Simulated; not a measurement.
## The complex V_Ga-H in GaN (P6_3mc) at charge 0

Wanted: the geometry of V_Ga-H at charge 0 in GaN (P6_3mc), and the states that it brings. We take a cell of 72 host atoms with 1 Ga taken out and 1 H put in.

Program: an electronic-structure code. Level of theory: plane-wave PAW DFT, r2SCAN and HSE06; relaxation and single points of a defect supercell. Results are calculated unless marked as measured.

## (1) The starting structure

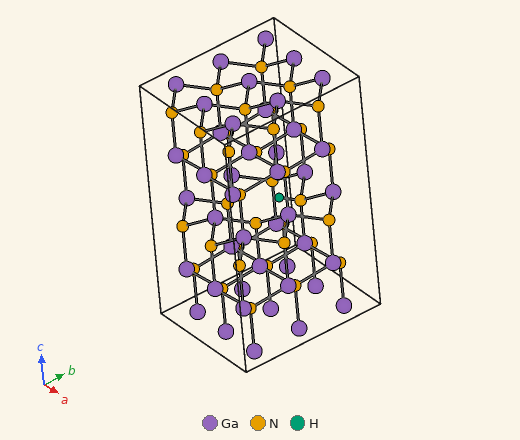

Start, viewed slightly off an axis; gallium purple, nitrogen orange, hydrogen teal. Some periodic images of atoms are drawn too.

The cell holds 72 atoms: 35 Ga, 36 N and 1 H. Its edges and angles: a = 9.550 Å, b = 9.550 Å, c = 10.368 Å, α = 90.0°, β = 90.0°, γ = 120.0°. It derives from GaN (space group P6_3mc). Nearest the centre at fractional (0.444, 0.556, 0.500): H72 at 0.92 Å, N11 at 1.95 Å, N42 at 1.95 Å, N34 at 1.95 Å, N39 at 1.95 Å, Ga13 at 3.18 Å, Ga44 at 3.18 Å, Ga36 at 3.18 Å.

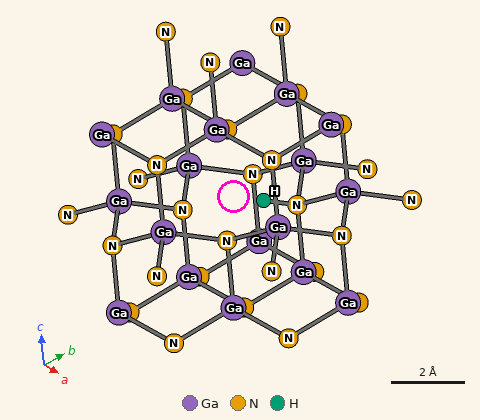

The atoms within 5 Å of the centre. A ring marks the centre wherever it is empty.

As a file:

```xyz
72
Lattice="9.5498 0.0000 0.0000 -4.7749 8.2704 0.0000 0.0000 0.0000 10.3677" Properties=species:S:1:pos:R:3 pbc="T T T"
Ga    1.5916    0.9189    2.5873
Ga    0.0000    1.8378    5.1792
N     1.5916    0.9189    4.5405
N     0.0000    1.8378    1.9486
Ga    1.5916    0.9189    7.7711
Ga    0.0000    1.8378   10.3630
N     1.5916    0.9189    9.7243
N     0.0000    1.8378    7.1324
Ga    0.0000    3.6757    2.5873
Ga   -1.5917    4.5947    5.1792
N     0.0000    3.6757    4.5405
N    -1.5917    4.5947    1.9486
Ga    0.0000    3.6757    7.7711
Ga   -1.5917    4.5947   10.3630
N     0.0000    3.6757    9.7243
N    -1.5917    4.5947    7.1324
Ga   -1.5917    6.4325    2.5873
Ga   -3.1833    7.3515    5.1792
N    -1.5917    6.4325    4.5405
N    -3.1833    7.3515    1.9486
Ga   -1.5917    6.4325    7.7711
Ga   -3.1833    7.3515   10.3630
N    -1.5917    6.4325    9.7243
N    -3.1833    7.3515    7.1324
Ga    4.7750    0.9189    2.5873
Ga    3.1832    1.8378    5.1792
N     4.7750    0.9189    4.5405
N     3.1832    1.8378    1.9486
Ga    4.7750    0.9189    7.7711
Ga    3.1832    1.8378   10.3630
N     4.7750    0.9189    9.7243
N     3.1832    1.8378    7.1324
Ga    3.1833    3.6757    2.5873
N     3.1833    3.6757    4.5405
N     1.5916    4.5947    1.9486
Ga    3.1833    3.6757    7.7711
Ga    1.5916    4.5947   10.3630
N     3.1833    3.6757    9.7243
N     1.5916    4.5947    7.1324
Ga    1.5917    6.4325    2.5873
Ga    0.0000    7.3515    5.1792
N     1.5917    6.4325    4.5405
N     0.0000    7.3515    1.9486
Ga    1.5917    6.4325    7.7711
Ga    0.0000    7.3515   10.3630
N     1.5917    6.4325    9.7243
N     0.0000    7.3515    7.1324
Ga    7.9582    0.9189    2.5873
Ga    6.3666    1.8378    5.1792
N     7.9582    0.9189    4.5405
N     6.3666    1.8378    1.9486
Ga    7.9582    0.9189    7.7711
Ga    6.3666    1.8378   10.3630
N     7.9582    0.9189    9.7243
N     6.3666    1.8378    7.1324
Ga    6.3666    3.6757    2.5873
Ga    4.7749    4.5947    5.1792
N     6.3666    3.6757    4.5405
N     4.7749    4.5947    1.9486
Ga    6.3666    3.6757    7.7711
Ga    4.7749    4.5947   10.3630
N     6.3666    3.6757    9.7243
N     4.7749    4.5947    7.1324
Ga    4.7749    6.4325    2.5873
Ga    3.1833    7.3515    5.1792
N     4.7749    6.4325    4.5405
N     3.1833    7.3515    1.9486
Ga    4.7749    6.4325    7.7711
Ga    3.1833    7.3515   10.3630
N     4.7749    6.4325    9.7243
N     3.1833    7.3515    7.1324
H     1.5917    5.4613    4.8780
```

Known beforehand: the electronic dielectric constant, (5.83, 5.83, 6.02), and the static one, (10.10, 10.10, 11.19), computed on the host (DFPT, PBEsol).

The cell's shortest repeat is 9.5 Å.

Spin is on, and the cell's moment is fixed at 2 μB.

## (2) Geometry, r2SCAN

Random displacements of about 0.05 Å break the site symmetry at the start, so that the relaxation can reach a distorted minimum if there is one. Forces are taken at one point at (¼, ¼, ¼). The moment is locked at 2 μB to get this spin state; other moments, where tried, are runs of their own.

The input, q0_M2.relax/input.yaml:

```yaml
crystal:
  lattice:
    - [3.18327261, 0.0, 0.0]
    - [-1.5916363, 2.75679494, 0.0]
    - [0.0, 0.0, 5.18383173]
  atoms:
    - { symbol: Ga, position: [0.666667, 0.333333, 0.499106] }
    - { symbol: Ga, position: [0.333333, 0.666667, 0.999106] }
    - { symbol: "N", position: [0.666667, 0.333333, 0.875894] }
    - { symbol: "N", position: [0.333333, 0.666667, 0.375894] }
  supercell: [3, 3, 2]
  defects:
    - { vacancy: 33 }
    - { interstitial: { symbol: H, position: [0.496837, 0.660341, 0.470503] } }
basis:
  ecutwfc: 500
  xc_grid: 2
hamiltonian:
  xc: r2scan
  pseudopotentials: { kind: paw, paw: { folder: soft_1 } }
kpoints:
  mp_grid: { grid: [1, 1, 1], shift: [0.25, 0.25, 0.25] }
magnetization:
  spin_polarized: true
  initial_magnetization: 2
  spin_locking: { lock_magnetization: hard }
scf:
  occupations: { method: fixed }
  max_iter: 100
output:
  forces: true
  charged_corrections:
    epsilon: [5.83, 5.83, 6.02]
    static_epsilon: [10.1, 10.1, 11.19]
    defect_position: [0.444444, 0.555556, 0.499553]
relax:
  f_tol: 0.02
  max_steps: 60
  random_displacement: { amplitude: 0.05, seed: 831 }
checkpoint:
  write: "../q0_M2.relax.run"
  compress: false
  write_wavefunctions: true
  write_every: 100000
```

Command:

```console
$ dft run input.yaml --threads 32 --pin off --max-ram 84787MiB --backend cuda --events-out ev --progress --plain --runs-dir out --max-vram 78GiB
```

Numbers of over 12 decimals in the logs are rounded to 6 here.

Log:

```text
[... repeated set-up lines and file paths are left out, and long positions are rounded to six places ...]
Warning: This run holds its total moment fixed (magnetization.spin_locking.lock_magnetization: hard) and mixes its density by anderson or broyden (scf.mixing.algorithm, typed or taken by auto). [...]
Engine: dft, aarch64-unknown-linux-gnu
Pseudopotentials: kind: paw
Pseudopotential: Ga, paw, valence charge 13, recommended cutoff 500 eV (meta_gga), soft_1/Ga.paw
Pseudopotential: N, paw, valence charge 5, recommended cutoff 500 eV (meta_gga), soft_1/N.paw
Pseudopotential: H, paw, valence charge 1, recommended cutoff 500 eV (meta_gga), soft_1/H.paw
Functional definition: r2SCAN
  parameter k0 = 0.174
  parameter k1 = 0.065
  parameter a1 = 4.9479
  exchange = r2scan_x(k0 = k0, k1 = k1, a1 = a1)
  correlation = r2scan_c
[...]
Crystal: 72 atoms, lattice volume = 818.845 Å³
Basis set: ecut = 500 eV, 20899 PW (Γ), exchange–correlation on 144×144×160 points (8 copies of the dense FFT grid, shifted against one another)
Bands: 391, of which v1, the nominal top of the filled ones, is band 318 counted from 1 (317 counted from 0)
Symmetry: 1 space group operations
k-points: 1
Non-local potential: Ga, projectors of the file, l = 0: 2, l = 1: 2, l = 2: 3, l = 3: 1
Non-local potential: N, projectors of the file, l = 0: 2, l = 1: 2, l = 2: 1
Non-local potential: H, projectors of the file, l = 0: 2, l = 1: 1
PAW form: soft (Blöchl's): semilocal exchange-correlation on the pseudo side does not see the compensation charge
PAW frozen core: Ga, regenerated for the run's functional (the file was generated under x = pbe(κ = 0.804, μ = 0.219515), c = pbe(β = 0.066725))
PAW frozen core: N, regenerated for the run's functional (the file was generated under x = pbe(κ = 0.804, μ = 0.219515), c = pbe(β = 0.066725))
PAW one-centre angular grid: Ga, 590 points (default); XC on 160 Gauss nodes
PAW one-centre angular grid: N, 302 points (default); XC on 160 Gauss nodes
PAW one-centre angular grid: H, 302 points (default); XC on 160 Gauss nodes
Initial density: superposition of atomic densities (chi_scale 0.1, normalization cell, long waves kept (reshape's long-wave potential 0.25 eV rms))
Starting moments: Σ|m| = 2 μB on 72 of 72 sites
Initial wavefunctions: pseudopotential atomic-orbital guess
[...]
Functional: x = r2scan, c = r2scan; τ floored in thin density (d = 2e-4 eV/Å³)
SCF iter   1: F=—  HF=-146586.261047 eV  |Δ(HF+E_count)|=         —  Δρ=6.05e-2 (↑5.63e-2 ↓6.05e-2)  dr2=8.79e1  dr2_τ=2.52e0  dr2_m=8.19e-1  M=2.000 μB ∫|m|=2.134 μB  Hψ=2045
preconditioner: auto → Resta (q_TF=auto, 2.616 Å⁻¹)  ε∞=4.4  [insulator: Δε(μ)=0.726 eV  Ē_g=17.807 eV  n_scr=236 (ndim 8)  ℏωp=32.7 eV  f_vac=0.000  ε∞_Penn≈4.4]
spin=Collinear: Resta preconditioning applied to the charge; magnetization (m = ρ↑ − ρ↓) channel mixes plain (no charge-response kernel on spin).
SCF iter   2: F=—  HF=-146572.510575 eV  |Δ(HF+E_count)|=    1.38e1  Δρ=3.71e-2 (↑3.71e-2 ↓3.64e-2)  dr2=3.19e1  dr2_τ=1.29e-1  dr2_m=1.42e-2  M=2.000 μB ∫|m|=2.373 μB  Hψ=1488  κ⁻¹=1.0e0(r=1)
[...]
SCF iter  14: F=-146569.950740 eV  HF=-146569.950740 eV  |Δ(HF+E_count)|=   2.38e-5  Δρ=1.26e-5 (↑1.09e-5 ↓1.26e-5)  dr2=3.02e-6  dr2_τ=1.76e-8  dr2_m=4.23e-8  M=2.000 μB ∫|m|=2.358 μB  Hψ=2062
SCF 1 converged in 14 iterations: F = -146569.950740 eV  dr2 = 3.02e-6
  greatest PAW one-centre occupation: 0.994 electrons in one spin orbital (limit 2), on the Ga atom at site 35 (counted from 0), in its partial waves of l = 2
relax step   1: F+E_penalty+E_count = -146569.95073994 eV  Δ(F+E_penalty+E_count) = +0.000e0 eV  max|allowed force component| = 1.965e0 eV/Å  Δτ_max = 0.0000 Å  (14 SCF iters, dr2 threshold 1.00e-5 eV, accepted)
[... the SCF cycles and remarks between the steps are left out from here to the last step ...]
relax step   2: F+E_penalty+E_count = -146571.72516708 eV  Δ(F+E_penalty+E_count) = -1.774e0 eV  max|allowed force component| = 1.113e0 eV/Å  Δτ_max = 0.1672 Å  (11 SCF iters, dr2 threshold 1.00e-4 eV, accepted)
relax step   3: F+E_penalty+E_count = -146572.21270248 eV  Δ(F+E_penalty+E_count) = -4.875e-1 eV  max|allowed force component| = 5.072e-1 eV/Å  Δτ_max = 0.0745 Å  (10 SCF iters, dr2 threshold 7.75e-5 eV, accepted)
relax step   4: F+E_penalty+E_count = -146572.21939383 eV  Δ(F+E_penalty+E_count) = -6.691e-3 eV  max|allowed force component| = 1.315e-1 eV/Å  Δτ_max = 0.0396 Å  (9 SCF iters, dr2 threshold 5.34e-5 eV, accepted)
relax step   5: F+E_penalty+E_count = -146572.22687043 eV  Δ(F+E_penalty+E_count) = -7.477e-3 eV  max|allowed force component| = 2.318e-2 eV/Å  Δτ_max = 0.0258 Å  (10 SCF iters, dr2 threshold 1.16e-6 eV, accepted)
[...]
SCF iter  10: F=-146572.227087 eV  HF=-146572.227087 eV  |Δ(HF+E_count)|=   1.84e-8  Δρ=1.23e-6 (↑9.49e-7 ↓1.23e-6)  dr2=3.48e-8  dr2_τ=2.47e-10  dr2_m=1.00e-9  M=2.000 μB ∫|m|=2.383 μB  Hψ=2026
SCF 6 converged in 10 iterations: F = -146572.227087 eV  dr2 = 3.48e-8
relax step   6: F+E_penalty+E_count = -146572.22708703 eV  Δ(F+E_penalty+E_count) = -2.166e-4 eV  max|allowed force component| = 1.190e-2 eV/Å  Δτ_max = 0.0023 Å  (10 SCF iters, accepted)
[...]
NSCF: frozen V_eff on 1 k-points
the band table was solved once a step of the walk had ended and its energy, with any forces and stress, was formed, with the checks that follow a solve (3735 applications of the Hamiltonian). They found nothing against the state; [...]
[...]
iter 1 solved again at ethr=5.59e-12 eV; its pass at ethr=3.10e-3 eV (dr2=3.55e-8 eV) is discarded
SCF iter   1: F=—  HF=-146572.227087 eV  |Δ(HF+E_count)|=         —  Δρ=1.23e-6 (↑9.49e-7 ↓1.23e-6)  dr2=3.48e-8  dr2_τ=2.47e-10  dr2_m=1.01e-9  M=2.000 μB ∫|m|=2.383 μB  Hψ=2808
[...]
SCF iter   2: F=-146572.227087 eV  HF=-146572.227087 eV  |Δ(HF+E_count)|=   3.23e-9  Δρ=7.82e-7 (↑6.91e-7 ↓7.82e-7)  dr2=1.87e-8  dr2_τ=8.34e-11  dr2_m=1.36e-10  M=2.000 μB ∫|m|=2.383 μB  Hψ=1428
SCF 7 converged in 2 iterations: F = -146572.227087 eV  dr2 = 1.87e-8
[...]
NSCF: frozen V_eff on 1 k-points
the band table was solved once a step of the walk had ended and its energy, with any forces and stress, was formed, with the checks that follow a solve (2876 applications of the Hamiltonian). They found nothing against the state; [...]
SCF converged after 2 iterations
Stability not checked: this state was not tested for a lower state beside it, because the mixer in use, unlike msr1, does not test its closes by its own steps (another_mixer; see scf.mixing.algorithm and scf.lower_state_search)
Magnetization: 2.0000 μB (319.0000 up, 317.0000 down)
Absolute magnetization: 2.3863 μB (∫|ρ↑−ρ↓|, with the PAW one-centre terms)
Spin contamination: 0.0224 ħ² per cell (⟨S²⟩ above its minimum at these occupations)
Per-site moments (μB) at R_I (Å): [(8.127626929346668e-6, 0.801415), (0.000145832, 0.781008), (0.00182801, 0.798248), [... 6 left out ...]
Free energy (F): -146572.227087 eV
Harris-Foulkes:  -146572.227087 eV  (|F-HF|=0.00e0)
Internal energy: -146572.227087 eV  (E = F + TS)
E sigma→0 (E₀):  -146572.227087 eV
Fermi energy:    9.128878 (↑ 8.842729, ↓ 9.128878) eV
--- Per-component energies (eV) ---
  E_band       = -704.221325
  E_kinetic    = 8553.552381
  E_local      = -51462.652772  (includes V_loc(G=0)·N_el)
  E_nonlocal   = -1818.356135
  E_hartree    = 32295.389521
  E_xc         = -4120.751516
  E_vxc        = -4994.103815  (∫ρ·V_xc dr)
  E_paw        = -75080.209714  (= ΣΔE_a)
  E_vpaw       = -15846.409241  (= ΣTr[D̂ρ^β])
  E_aug_tail   = 0.000730  (compensation charges beyond the density's cutoff)
  E_vtau       = 272.969250  (kinetic-family band-sum trace: ∫τ·v_τ [+ j·A + Jᵃ·Aᵃ] dr)
  E_ewald      = -54915.277961
  E_core_change = -23.921620  (= ΣΔE_core)
  E_smearing   = -0.000000  (= −TS)
  E_closure    = 0.000000  (closes the sum)
  Σ components = -146572.227087   (vs F -146572.227087, Δ=0.00e0)
--- Forces (eV/Å), atoms counted from 1 ---
  atom   1  Ga    -0.00209400     0.00041294     0.00004624
  atom   2  Ga    -0.00314307     0.01051364    -0.00617443
  [... 4 atoms left out ...]
  [... 66 more lines of this table ...]
  max |Σ_I F_I| component: 1.03e-2 eV/Å
--- Band table (eV) ---
  k-point 0 ↑: bands = ["-7.5481", "-7.3541", "-7.2385", "-7.2054", "-7.0804", "-6.9950", "-6.9381", "-6.8591", "-6.8248", "-6.7902", [... rest cut ...]
  k-point 0 ↓: bands = ["-7.5186", "-7.3313", "-7.2060", "-7.1239", "-7.0602", "-6.9613", "-6.8892", "-6.8057", "-6.7939", "-6.7538", [... rest cut ...]
--- Relaxed structure (6 steps of the walk, 6 accepted, 0 SCFs on fresh bases) ---
  F+E_penalty+E_count = -146572.22708703 eV   max|allowed force component| = 1.190e-2 eV/Å
  atoms:
    - { symbol: Ga, position: [0.222331, 0.111270, 0.249458] }
    - { symbol: Ga, position: [0.112753, 0.224562, 0.499196] }
    [... 4 atoms left out ...]
  [... 66 more lines of this table ...]
```

Run time: 11 s. Hardware: 1 × NVIDIA GB200 with 32 threads of Arm Neoverse V2, shared host; peak memory 2.2 GiB; 35 s of CPU time.

Relaxation path:

```tsv
step	energy less that of the first step (eV)	largest force component (eV/Å)
1	0.0000	1.9653
2	-1.7744	1.1133
3	-2.2620	0.5072
4	-2.2687	0.1315
5	-2.2761	0.0232
6	-2.2763	0.0119
```

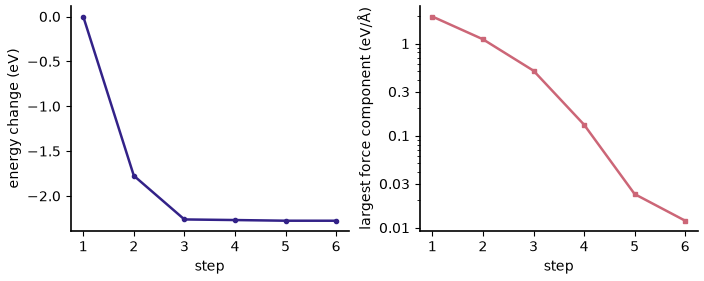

Energy and largest force along the relaxation.

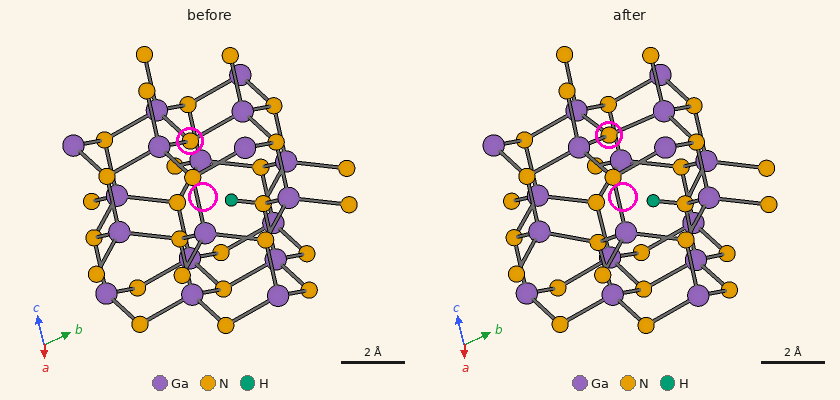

Before and after: the atoms that start within 5 Å of the centre. N39, which moves most, is ringed if it is among them. A ring with no atom in it marks the empty centre.

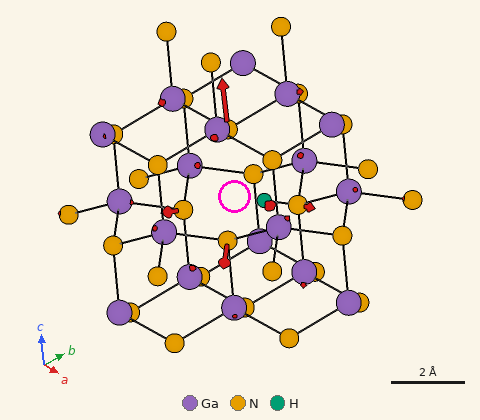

Displacements in the relaxation from the typed sites near the centre, exaggerated; the longest in the cell stands for 0.21 Å. A ring marks the centre wherever it is empty.

The atoms that moved most (Å, from the sites as typed, ahead of the random displacement):

```tsv
atom	dx	dy	dz	length
N39	-0.001	-0.004	0.207	0.207
N34	0.139	-0.080	-0.055	0.169
N11	-0.087	-0.048	-0.026	0.102
H72	-0.033	0.045	-0.052	0.076
N42	-0.005	0.053	-0.024	0.058
Ga13	-0.029	-0.023	-0.015	0.039
Ga36	0.029	-0.022	-0.011	0.038
Ga44	0.000	0.032	-0.001	0.032
```

The largest force component ends at 0.0119 eV/Å, within the tolerance of 0.02 eV/Å. The energy fell by 2.28 eV, counted from the randomly displaced start.

Neighbours of the ideal centre at the end:

```tsv
atom	distance (Å)
H72	0.979
N42	2.005
N11	2.047
N34	2.113
N39	2.160
Ga9	3.148
Ga10	3.159
Ga2	3.164
Ga57	3.180
Ga26	3.180
Ga33	3.184
Ga13	3.187
Ga36	3.189
Ga65	3.195
Ga44	3.196
Ga40	3.197
```

Neighbours of the added atoms: H72: N42 1.03, Ga40 2.45, Ga41 2.46 Å.

(Part 1 of 2 ends here.)

[Logs are printed without paths, hosts, clocks, repeated set-up lines and the standing remarks that a program may print on its own settings, such as how far it seeks lower states.]

[Hosts, paths, dates, database ids (printed as entryN), source tags and the programs' standing remarks are cut or masked in the printed files.]

[A defect's name tells the site on which it was built; relaxed atoms can leave that site.]

[For some hosts the program warned that the k-mesh of the response run may be too coarse for force constants and the static dielectric constant; such warnings are not shown here.]
